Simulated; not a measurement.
# Ba2NCl: scans of the energy surface

The task, for Ba2NCl: relax the cell and break the symmetry and see whether a relaxation comes back.

Method: DFT PBE, scalar-relativistic, plane waves, PAW.

### Step 1. Starting point

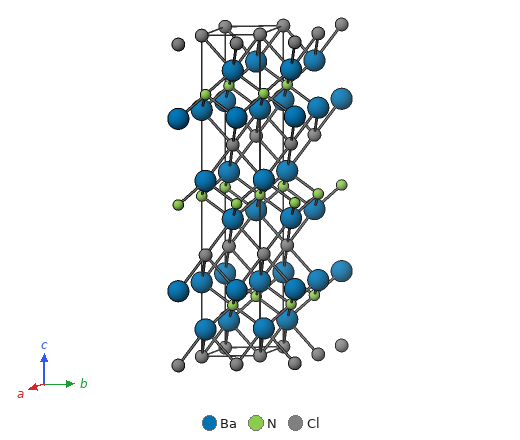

The starting structure, seen slightly off an axis (barium blue, nitrogen green, chlorine grey). 2×2×1 cells are drawn. Atoms on the faces are drawn again on the opposite ones. The cell drawn here is the conventional one.

As a file:

```
CELL_PARAMETERS angstrom
2.06613 1.19288 7.64794
-2.06613 1.19288 7.64794
0.00000 -2.38576 7.64794
ATOMIC_POSITIONS crystal
Ba 0.23146 0.23146 0.23146
Ba 0.76854 0.76854 0.76854
N 0.50000 0.50000 0.50000
Cl 0.00000 0.00000 0.00000
```

Source of the structure: the Materials Project (structure only).

### Step 2. Quick check of gap, pressure and forces

Contents of input.yaml:

```yaml
crystal:
  lattice:
    - [2.0661315993, 1.192881635, 7.64794148]
    - [-2.0661315993, 1.192881635, 7.64794148]
    - [0.0, -2.3857632701, 7.64794148]
  atoms:
    - { symbol: Ba, position: [0.23145582, 0.23145582, 0.23145582] }
    - { symbol: Ba, position: [0.76854418, 0.76854418, 0.76854418] }
    - { symbol: "N", position: [0.5, 0.5, 0.5] }
    - { symbol: Cl, position: [0.0, 0.0, 0.0] }
basis:
  ecutwfc: 420
kpoints:
  mp_grid: { grid: [6, 6, 6] }
hamiltonian:
  xc: pbe
scf:
  occupations: { method: gaussian, width: 0.1 }
output:
  forces: true
  stress: true
  eigenvalues: true
```

Command:

```console
$ dft run input.yaml --threads 1 --pin off --max-ram 2560MiB --backend cpu --events-out ev --progress --plain --runs-dir out
```

Output, shortened:

```text
[...]
SCF converged after 7 iterations
Free energy (F): -13367.942398 eV
[...]
E sigma→0 (E₀):  -13367.942398 eV
Fermi energy:    8.342403 eV
[...]
--- Forces (eV/Å), atoms counted from 1 ---
  atom   1  Ba     0.00000000     0.00000000    -0.12594677
  atom   2  Ba     0.00000000    -0.00000000     0.12594677
  atom   3  N      0.00000000     0.00000000     0.00000000
  atom   4  Cl    -0.00000000     0.00000000    -0.00000000
[...]
--- Stress (GPa, compression-positive) ---
       -0.225246       0.000000       0.000000
        0.000000      -0.225246      -0.000000
        0.000000      -0.000000      -0.204284
  P = ⅓ Tr σ = -0.2183 GPa (-2.183 kbar)
--- Band table (eV; the first three rows and the last of 32) ---
  k-point 0: bands = ["-19.2637", "-19.1178", "-8.3859", "-5.3224", "-4.1601", "-4.1588", "-4.1588", "-4.0453", "-4.0453", "-2.1373", "3.2112", "3.9147", "3.9147", "6.6873", "7.2411", "7.2411", "9.5458", "10.5392", "11.1220", "11.1220"]
[...]
```

Run time: 5.5 s. Hardware: 1 thread of Arm Neoverse V1, shared host; peak memory 0.38 GiB.

Read-out: pressure -0.2 GPa, largest force 0.13 eV/Å, gap on this mesh 1.09 eV. The gap decides the next run's mesh: 12×12×12 points and a smearing of 0.02 eV.

[end of part 1 of 4]
